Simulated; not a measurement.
**BaGdCuSe3 (Cmcm): the equilibrium volume**

At what volume is BaGdCuSe3 (Cmcm) free of pressure?

Program: an electronic-structure code. Level of theory: DFT PBE+U (U_eff = 3 eV on Gd 4f, 4 eV on Cu 3d), scalar-relativistic, plane waves, PAW. These are calculated values, not measurements.

8 further runs of the same task are left out: 3 that didn't finish, 5 set aside as unsound or not needed. Runs told in other sessions of the task aren't counted.

### Step 1. The system as given

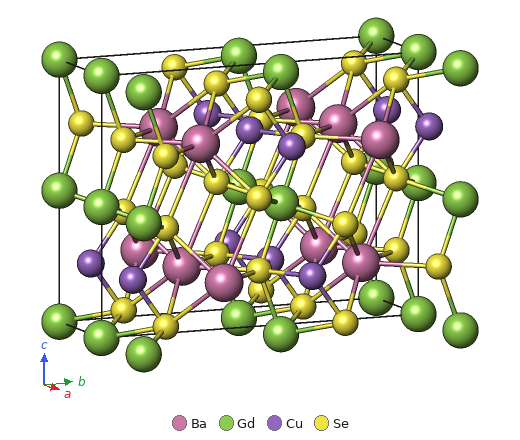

Start, viewed slightly off an axis; barium pink, gadolinium green, copper purple, selenium yellow. 2×1×1 cells are drawn. Atoms on the faces are drawn again on the opposite ones. The cell drawn here is the conventional one.

As a file:

```cif
data_structure
_symmetry_space_group_name_H-M 'Cmcm'
_symmetry_Int_Tables_number 63
_cell_length_a 4.1978
_cell_length_b 13.9397
_cell_length_c 10.7046
_cell_angle_alpha 90.000
_cell_angle_beta 90.000
_cell_angle_gamma 90.000
_cell_volume 626.39
loop_
_atom_site_label
_atom_site_type_symbol
_atom_site_symmetry_multiplicity
_atom_site_Wyckoff_symbol
_atom_site_fract_x
_atom_site_fract_y
_atom_site_fract_z
_atom_site_occupancy
Ba1 Ba 4 c 0.50000 0.24636 0.25000 1
Gd1 Gd 4 a 0.00000 0.00000 0.00000 1
Cu1 Cu 4 c 0.00000 0.46756 0.25000 1
Se1 Se 8 f 0.00000 0.36362 0.06229 1
Se2 Se 4 c 0.00000 0.06933 0.25000 1
```

The moments start at Gd 7.00 μB.

### Step 2. The first run (PBE+U, 4×4×2 mesh)

Contents of input.yaml:

```yaml
crystal:
  lattice:
    - [2.09889996, -6.96982876, 0.0]
    - [2.09889996, 6.96982876, 0.0]
    - [0.0, 0.0, 10.70464563]
  atoms:
    - { symbol: Ba, position: [0.25364, 0.74636, 0.75] }
    - { symbol: Ba, position: [0.74636, 0.25364, 0.25] }
    - { symbol: Gd, position: [0.0, 0.0, 0.5], spin: 7.0 }
    - { symbol: Gd, position: [0.0, 0.0, 0.0], spin: 7.0 }
    - { symbol: Cu, position: [0.53244, 0.46756, 0.75] }
    - { symbol: Cu, position: [0.46756, 0.53244, 0.25] }
    - { symbol: Se, position: [0.63638, 0.36362, 0.56229] }
    - { symbol: Se, position: [0.36362, 0.63638, 0.06229] }
    - { symbol: Se, position: [0.36362, 0.63638, 0.43771] }
    - { symbol: Se, position: [0.63638, 0.36362, 0.93771] }
    - { symbol: Se, position: [0.93067, 0.06933, 0.75] }
    - { symbol: Se, position: [0.06933, 0.93067, 0.25] }
basis:
  ecutwfc: 420
kpoints:
  mp_grid: { grid: [4, 4, 2] }
hamiltonian:
  xc: pbe
  hubbard:
    sites:
      - { species: Gd, l: f, u_eff: 3.0 }
      - { species: Cu, l: d, u_eff: 4.0 }
scf:
  occupations: { method: gaussian, width: 0.1 }
  lower_state_search: "off"
output:
  forces: true
  stress: true
  eigenvalues: true
  populations: true
  hubbard: { sites: [{ species: Gd, l: f }] }
magnetization:
  spin_polarized: true
```

On the command line:

```sh
dft run input.yaml --threads 8 --pin off --max-ram 14336MiB --backend cpu --events-out ev --progress --plain --runs-dir out
```

The program printed:

```text
Warning: RAYON_NUM_THREADS=8 ignored (pool sized by the plan → 8); use --threads N
Ba: projections on atomic orbitals take those of the free atom [Kr 4d10] 5s2 5p6 6s2, of charge +0.00 (hamiltonian.pseudopotentials.projection_atoms); the dataset's partial waves leave at most 9.7e-6 of an orbital's norm unspanned inside its sphere
Gd: projections on atomic orbitals take those of the free atom [Kr 4d10] 4f7 5s2 5p6 5d1 6s2, of charge +0.00 (hamiltonian.pseudopotentials.projection_atoms); the dataset's partial waves leave at most 2.5e-4 of an orbital's norm unspanned inside its sphere
Cu: projections on atomic orbitals take those of the free atom [Ne] 3s2 3p6 3d10 4s1, of charge +0.00 (hamiltonian.pseudopotentials.projection_atoms); the dataset's partial waves leave at most 2.0e-6 of an orbital's norm unspanned inside its sphere
Se: projections on atomic orbitals take those of the free atom [Ar] 3d10 4s2 4p4, of charge +0.00 (hamiltonian.pseudopotentials.projection_atoms); the dataset's partial waves leave at most 2.3e-6 of an orbital's norm unspanned inside its sphere
Engine: dft, aarch64-unknown-linux-gnu
Pseudopotentials: kind: paw
Pseudopotential: Ba, paw, valence charge 10, recommended cutoff 420 eV (normal), Ba.paw
Pseudopotential: Gd, paw, valence charge 18, recommended cutoff 420 eV (normal), Gd.paw
Pseudopotential: Cu, paw, valence charge 19, recommended cutoff 420 eV (normal), Cu.paw
Pseudopotential: Se, paw, valence charge 16, recommended cutoff 420 eV (normal), Se.paw
Functional definition: PBE
  parameter kappa = 0.804
  parameter beta = 0.06672455060314922
  exchange = pbe_x(kappa = kappa, mu = beta*pi^2/3)
  correlation = pbe_c(beta = beta)
Crystal: 12 atoms, lattice volume = 313.196 Å³
Basis set: ecut = 420 eV, 6095 PW (Γ), exchange–correlation on 100×100×144 points (8 copies of the dense FFT grid, shifted against one another)
Bands: 123, of which v1, the nominal top of the filled ones, is band 95 counted from 1 (94 counted from 0)
Symmetry: 8 space group operations
Space group: Cmcm (ITA 63), of the structure as read, at distance tolerance 6.8e-5 Å
Magnetic group: BNS 63.457 (UNI 555), of the structure as read, at distance tolerance 6.8e-5 Å
k-points: 14 of 32
Non-local potential: Ba, projectors of the file, l = 0: 3, l = 1: 2, l = 2: 2, l = 3: 2
Non-local potential: Gd, projectors of the file, l = 0: 3, l = 1: 2, l = 2: 2, l = 3: 3
Non-local potential: Cu, projectors of the file, l = 0: 3, l = 1: 2, l = 2: 3, l = 3: 1
Non-local potential: Se, projectors of the file, l = 0: 2, l = 1: 2, l = 2: 3, l = 3: 1
PAW form: soft (Blöchl's): semilocal exchange-correlation on the pseudo side does not see the compensation charge
PAW one-centre angular grid: Ba, 194 points (default); XC on 64 Gauss nodes
PAW one-centre angular grid: Gd, 590 points (default); XC on 64 Gauss nodes
PAW one-centre angular grid: Cu, 590 points (default); XC on 64 Gauss nodes
PAW one-centre angular grid: Se, 590 points (default); XC on 64 Gauss nodes
Initial density: superposition of atomic densities (chi_scale 0.1, normalization cell, long waves kept (reshape's long-wave potential 0.00 eV rms))
Starting moments: Σ|m| = 14 μB on 2 of 12 sites
Initial wavefunctions: pseudopotential atomic-orbital guess
Functional: x = pbe(κ = 0.804, μ = 0.2195149727645171), c = pbe(β = 0.06672455060314922)
SCF iter   1: F=—  HF=-76663.832543 eV  |F-HF|=—  |Δ(HF+E_count)|=         —  Δρ=3.79e-1 (↑1.56e-1 ↓3.79e-1)  dr2=1.11e3  dr2_m=4.84e1  M=1.455 μB ∫|m|=1.699 μB  β_m=0.30  ethr=3.10e-3  ⟨swp⟩=8.9  Hψ=15902  notcnv=0  defer=8
preconditioner: auto → Kerker (q_TF=auto, 2.510 Å⁻¹)  [metal: Δε(μ)=0.015 eV  Ē_g=9.352 eV  σ=0.100 eV  W_gap=0.09  n_scr=80 (ndim 8)  ℏωp=21.0 eV  f_vac=0.000  D(μ)=13.55/eV (n_scr^D=114)]
spin=Collinear: Kerker preconditioning applied to the charge; magnetization (m = ρ↑ − ρ↓) channel mixes plain (no charge-response kernel on spin).
SCF iter   2: F=—  HF=-76860.190125 eV  |F-HF|=—  |Δ(HF+E_count)|=    1.96e2  Δρ=4.06e-1 (↑4.06e-1 ↓2.37e-1)  dr2=1.53e3  dr2_m=2.43e1  M=1.029 μB ∫|m|=1.235 μB  β_m=0.30  ethr=3.10e-3  ⟨swp⟩=7.7  Hψ=11029  notcnv=0  defer=540
SCF iter   3: F=—  HF=-76652.527909 eV  |F-HF|=—  |Δ(HF+E_count)|=    2.08e2  Δρ=2.16e-1 (↑4.49e-2 ↓2.16e-1)  dr2=1.79e2  dr2_m=2.75e1  M=11.365 μB ∫|m|=11.520 μB  β_m=1.00  ethr=3.10e-3  ⟨swp⟩=5.6  Hψ=9546  notcnv=0  defer=453
SCF iter   4: F=—  HF=-76655.078636 eV  |F-HF|=—  |Δ(HF+E_count)|=    2.55e0  Δρ=3.98e-1 (↑1.13e-1 ↓3.98e-1)  dr2=9.91e2  dr2_m=6.36e1  M=0.858 μB ∫|m|=1.025 μB  β_m=0.30  ethr=3.10e-3  ⟨swp⟩=4.2  Hψ=9106  notcnv=0  defer=441
SCF iter   5: F=—  HF=-76765.396630 eV  |F-HF|=—  |Δ(HF+E_count)|=    1.10e2  Δρ=3.94e-1 (↑3.94e-1 ↓1.99e-1)  dr2=1.35e3  dr2_m=2.81e1  M=0.771 μB ∫|m|=0.985 μB  β_m=0.30  ethr=3.10e-3  ⟨swp⟩=7.8  Hψ=8981  notcnv=0  defer=509
SCF iter   6: F=—  HF=-76629.813807 eV  |F-HF|=—  |Δ(HF+E_count)|=    1.36e2  Δρ=1.72e-1 (↑1.67e-1 ↓1.72e-1)  dr2=2.72e0  dr2_m=8.21e1  M=13.987 μB ∫|m|=13.992 μB  β_m=1.00  ethr=3.10e-3  ⟨swp⟩=3.6  Hψ=7687  notcnv=0  defer=574
SCF iter   7: F=—  HF=-76618.862673 eV  |F-HF|=—  |Δ(HF+E_count)|=    1.10e1  Δρ=3.36e-2 (↑1.58e-2 ↓3.36e-2)  dr2=7.33e0  dr2_m=4.19e-1  M=14.000 μB ∫|m|=14.312 μB  β_m=1.00  ethr=1.43e-3  ⟨swp⟩=4.7  Hψ=7852  notcnv=0  defer=416
SCF iter   8: F=—  HF=-76639.861895 eV  |F-HF|=—  |Δ(HF+E_count)|=    2.10e1  Δρ=9.16e-2 (↑9.16e-2 ↓2.86e-2)  dr2=4.91e1  dr2_m=3.00e0  M=13.301 μB ∫|m|=13.511 μB  β_m=0.30  ethr=1.43e-3  ⟨swp⟩=4.8  Hψ=7080  notcnv=0  defer=461
Mixer restart at iter 8: flushing history
spin-set hold released at iteration 8 (site moments contracting): the magnetisation degrees of freedom join the quasi-Newton model from the next iteration; the mixer history was flushed
SCF iter   9: F=—  HF=-76639.340465 eV  |F-HF|=—  |Δ(HF+E_count)|=   5.21e-1  Δρ=1.36e-2 (↑9.73e-3 ↓1.36e-2)  dr2=1.01e0  dr2_m=3.04e-1  M=14.000 μB ∫|m|=14.289 μB  β_m=0.38  ethr=1.43e-3  ⟨swp⟩=5.4  Hψ=10109  notcnv=0  defer=462
[... 3 lines left out ...]
SCF iter  13: F=—  HF=-76646.613192 eV  |F-HF|=—  |Δ(HF+E_count)|=   1.44e-2  Δρ=1.86e-3 (↑1.86e-3 ↓1.12e-3)  dr2=2.36e-2  dr2_m=3.30e-3  M=14.000 μB ∫|m|=14.310 μB  β_m=0.78  ethr=4.48e-5  ⟨swp⟩=2.7  Hψ=6016  notcnv=0  defer=478
SCF iter  14: F=—  HF=-76646.610266 eV  |F-HF|=—  |Δ(HF+E_count)|=   2.93e-3  Δρ=4.08e-4 (↑4.08e-4 ↓2.16e-4)  dr2=1.57e-3  dr2_m=6.36e-5  M=14.000 μB ∫|m|=14.294 μB  β_m=0.80  ethr=1.24e-5  ⟨swp⟩=3.1  Hψ=6541  notcnv=0  defer=474
SCF iter  15: F=—  HF=-76646.610187 eV  |F-HF|=—  |Δ(HF+E_count)|=   7.87e-5  Δρ=2.69e-4 (↑2.69e-4 ↓1.40e-4)  dr2=7.31e-4  dr2_m=3.80e-5  M=14.000 μB ∫|m|=14.295 μB  β_m=0.90  ethr=8.28e-7  ⟨swp⟩=2.1  Hψ=4736  notcnv=0  defer=474
SCF iter  16: F=—  HF=-76646.610108 eV  |F-HF|=—  |Δ(HF+E_count)|=   7.98e-5  Δρ=5.99e-5 (↑5.99e-5 ↓5.17e-5)  dr2=9.35e-5  dr2_m=1.14e-6  M=14.000 μB ∫|m|=14.297 μB  β_m=0.80  ethr=3.84e-7  ⟨swp⟩=2.1  Hψ=4731  notcnv=0  defer=474
SCF iter  17: F=—  HF=-76646.610355 eV  |F-HF|=—  |Δ(HF+E_count)|=   2.48e-4  Δρ=3.51e-5 (↑3.22e-5 ↓3.51e-5)  dr2=2.46e-5  dr2_m=1.77e-7  M=14.000 μB ∫|m|=14.297 μB  β_m=0.90  ethr=4.92e-8  ⟨swp⟩=2.0  Hψ=5843  notcnv=0  defer=474
SCF iter  18: F=—  HF=-76646.610357 eV  |F-HF|=—  |Δ(HF+E_count)|=   1.83e-6  Δρ=3.05e-5 (↑3.05e-5 ↓2.99e-5)  dr2=1.14e-5  dr2_m=4.17e-8  M=14.000 μB ∫|m|=14.297 μB  β_m=0.86  ethr=1.29e-8  ⟨swp⟩=2.0  Hψ=5489  notcnv=0  defer=474
SCF iter  19: F=—  HF=-76646.610355 eV  |F-HF|=—  |Δ(HF+E_count)|=   2.15e-6  Δρ=8.41e-6 (↑8.41e-6 ↓7.69e-6)  dr2=1.08e-6  dr2_m=3.35e-9  M=14.000 μB ∫|m|=14.297 μB  β_m=0.93  ethr=6.02e-9  ⟨swp⟩=2.0  Hψ=5622  notcnv=0  defer=474
SCF iter  20: F=—  HF=-76646.610355 eV  |F-HF|=—  |Δ(HF+E_count)|=   1.02e-7  Δρ=3.12e-6 (↑3.12e-6 ↓1.93e-6)  dr2=1.34e-7  dr2_m=4.85e-9  M=14.000 μB ∫|m|=14.297 μB  β_m=0.88  ethr=5.67e-10  ⟨swp⟩=2.0  Hψ=5499  notcnv=0  defer=474
SCF iter  21: F=—  HF=-76646.610355 eV  |F-HF|=—  |Δ(HF+E_count)|=   1.42e-8  Δρ=2.64e-6 (↑2.64e-6 ↓2.37e-6)  dr2=1.09e-7  dr2_m=2.93e-10  M=14.000 μB ∫|m|=14.297 μB  β_m=0.78  ethr=5.26e-11  ⟨swp⟩=14.5  Hψ=20516  notcnv=0
SCF iter  22: F=-76646.610355 eV  HF=-76646.610355 eV  |F-HF|=4.66e-9  |Δ(HF+E_count)|=   2.20e-8  Δρ=8.84e-7 (↑8.84e-7 ↓8.59e-7)  dr2=1.60e-8  dr2_m=1.03e-11  M=14.000 μB ∫|m|=14.297 μB  ethr=5.26e-11  ⟨swp⟩=4.2  Hψ=10169  notcnv=0
SCF 1 converged in 22 iterations: F = -76646.610355 eV  dr2 = 1.60e-8
SCF converged after 22 iterations
Magnetization: 14.0000 μB (102.0000 up, 88.0000 down)
Absolute magnetization: 14.2914 μB (∫|ρ↑−ρ↓|, with the PAW one-centre terms)
Spin contamination: 0.0245 ħ² per cell (⟨S²⟩ above its minimum at these occupations)
Per-site moments (μB) at R_I (Å): [(-0.0014793251541395855, 1.3363414683918096), (-0.001479325154139325, 1.3363414683918096), (6.963817437920083, 1.1736940215689913), (6.963817437920088, 1.1736940215689915), (-0.002993781591588075, 1.0218716849093932), (-0.0029937815915879466, 1.0218716849093932), (-0.01600977922218158, 1.0218716849093932), (-0.016009779222181674, 1.0218716849093932), (-0.016009779222181865, 1.0218716849093932), (-0.016009779222181258, 1.0218716849093936), (-0.012114881006735896, 1.0450113754028452), (-0.012114881006735618, 1.0450113754028452)]
Free energy (F): -76646.610355 eV
Harris-Foulkes:  -76646.610355 eV  (|F-HF|=4.66e-9)
Internal energy: -76646.610355 eV  (E = F + TS)
E sigma→0 (E₀):  -76646.610355 eV
Fermi energy:    10.120734 eV
--- Per-component energies (eV) ---
  E_band       = -3292.320385
  E_kinetic    = 2465.167958
  E_local      = -33913.158330  (includes V_loc(G=0)·N_el)
  E_nonlocal   = -2085.449458
  E_hartree    = 15903.729725
  E_xc         = -1613.276354
  E_vxc        = -1605.500752  (∫ρ·V_xc dr)
  E_hubbard    = 0.748115  (on-site DFT+U / exact-exchange correction)
  E_vhub       = -59.178710  (the Hubbard potential's part of the band-sum identity)
  E_paw        = -38161.373313  (= ΣΔE_a)
  E_vpaw       = 98.333784  (= ΣTr[D̂ρ^β])
  E_aug_tail   = -0.002994  (compensation charges beyond the density's cutoff)
  E_ewald      = -19242.995703
  E_smearing   = -0.000000  (= −TS)
  E_closure    = -0.000000  (closes the sum)
  Σ components = -76646.610355   (vs F -76646.610355, Δ=0.00e0)
--- Forces (eV/Å), atoms counted from 1 ---
  atom   1  Ba     0.00000000     0.02716336     0.00000000
  atom   2  Ba     0.00000000    -0.02716336     0.00000000
  atom   3  Gd    -0.00000000     0.00000000     0.00000000
  atom   4  Gd     0.00000000     0.00000000    -0.00000000
  atom   5  Cu     0.00000000    -0.01549369     0.00000000
  atom   6  Cu     0.00000000     0.01549369     0.00000000
  atom   7  Se     0.00000000    -0.02810445    -0.00566076
  atom   8  Se     0.00000000     0.02810445    -0.00566076
  atom   9  Se     0.00000000     0.02810445     0.00566076
  atom  10  Se     0.00000000    -0.02810445     0.00566076
  atom  11  Se     0.00000000     0.09203902     0.00000000
  atom  12  Se     0.00000000    -0.09203902     0.00000000
  max |Σ_I F_I| component: 1.73e-18 eV/Å
--- Stress (GPa, compression-positive) ---
        1.199186       0.000000       0.000000
        0.000000       1.103657       0.000000
        0.000000       0.000000       1.372384
  P = ⅓ Tr σ = 1.2251 GPa (12.251 kbar)
--- Band table (eV; the first three rows and the last of 28) ---
  k-point 0 ↑: bands = ["-101.1590", "-101.1590", "-58.5716", "-58.5716", "-58.5685", "-58.5685", "-58.5654", "-58.5653", "-37.2798", "-37.2798", "-37.2795", "-37.2794", "-37.2530", "-37.2529", "-37.2364", "-37.2362", "-37.2362", "-37.2358", "-36.9303", "-36.9303", "-36.9301", "-36.9301", "-36.9147", "-36.9146", "-36.9146", "-36.9144", "-36.9127", "-36.9127", "-36.9126", "-36.9126", "-36.8823", "-36.8823", "-36.8822", "-36.8822", "-36.8771", "-36.8771", "-36.8770", "-36.8770", "-35.3139", "-35.3137", "-17.5953", "-17.5939", "-12.7745", "-12.7476", "-12.7299", "-12.7250", "-12.6378", "-12.6375", "-3.4635", "-3.4493", "-3.3971", "-3.0085", "-2.9490", "-2.6622", "-2.6564", "-2.5512", "-1.9874", "-1.9004", "-1.8641", "-1.6608", "3.5550", "3.5614", "3.5675", "3.5699", "3.5700", "3.5730", "3.5801", "3.5850", "3.5868", "3.5889", "3.5962", "3.5976", "3.5988", "3.6062", "5.1598", "5.4037", "5.7650", "5.7728", "5.8583", "5.8841", "6.1735", "6.1937", "6.2274", "6.2327", "6.2936", "6.4028", "6.4992", "6.9475", "6.9545", "7.1075", "7.2836", "7.6898", "7.7196", "7.8668", "8.2584", "8.3977", "8.5005", "8.7911", "8.9820", "9.4837", "9.5848", "9.5987", "11.1710", "11.6166", "12.0305", "12.2853", "12.3665", "12.6515", "12.7205", "12.9092", "12.9772", "13.0903", "13.2500", "13.4449", "13.7816", "13.9931", "14.0165", "14.2158", "14.4133", "14.5071", "14.7477", "14.8528", "15.0317"]
[... 3 lines left out ...]
Occupation matrices written to <dir>
--- Löwdin populations: 12 sites ---
  site symbol       q [e]    m [muB]
     0     Ba      8.3288    -0.0022
     1     Ba      8.3288    -0.0022
     2     Gd     17.5164     7.0631
     3     Gd     17.5164     7.0631
     4     Cu     18.4689    -0.0041
     5     Cu     18.4689    -0.0041
     6     Se     16.7523    -0.0235
     7     Se     16.7523    -0.0235
     8     Se     16.7523    -0.0235
     9     Se     16.7523    -0.0235
    10     Se     16.7058    -0.0139
    11     Se     16.7058    -0.0139
  spilling = 0.005006 (of n_electrons = 190.000000)
--- Occupation matrices: 2 shells (run DFT+U table (all-electron-ortho-atomic); ε = 4.96e-4) ---
  Gd2 f_4F: site group C2h (2/m)
  Gd2 f_4F up     Tr n = 6.9974  λ = 0.999 0.999 1.000 1.000 1.000 1.000 1.000  [7× z3 0.14 (T1u 0.43) Bu(0.57)]
  Gd2 f_4F dn     Tr n = 0.0723  λ = 0.001 0.005 0.005 0.006 0.017 0.018 0.021  [z(x2-y2) 0.53 (A2u 0.99) Bu(1.00) | 2× x(x2-3y2) 0.30 (T2u 0.99) Au(0.50) | xz2 0.53 (T2u 0.96) Au(1.00) | y(3x2-y2) 0.58 (T1u 0.99) Bu(1.00) | xz2 0.38 (T1u 0.95) Au(1.00) | z3 0.47 (T1u 0.99) Bu(1.00)]
  Gd3 f_4F: site group C2h (2/m)
  Gd3 f_4F up     Tr n = 6.9974  λ = 0.999 0.999 1.000 1.000 1.000 1.000 1.000  [7× z3 0.14 (T1u 0.43) Bu(0.57)]
  Gd3 f_4F dn     Tr n = 0.0723  λ = 0.001 0.005 0.005 0.006 0.017 0.018 0.021  [z(x2-y2) 0.53 (A2u 0.99) Bu(1.00) | 2× x(x2-3y2) 0.30 (T2u 0.99) Au(0.50) | xz2 0.53 (T2u 0.96) Au(1.00) | y(3x2-y2) 0.58 (T1u 0.99) Bu(1.00) | xz2 0.38 (T1u 0.95) Au(1.00) | z3 0.47 (T1u 0.99) Bu(1.00)]
  Tr n, λ and their labels are of the run-group-symmetrised matrices; stabiliser: 8 of 16 elements of G0×{1,Θ} (closed), max defect 8.3e-16 at τ = 1.1e-4
```

It took 25 s on 8 threads of Arm Neoverse V2, shared host; peak memory 2.5 GiB.

Result: volume 26.100 Å³/atom, pressure 1.23 GPa, mesh gap 1.04 eV, spin moments in the atoms' spheres Gd 6.96 μB.

(Part 1 of 2 ends here.)
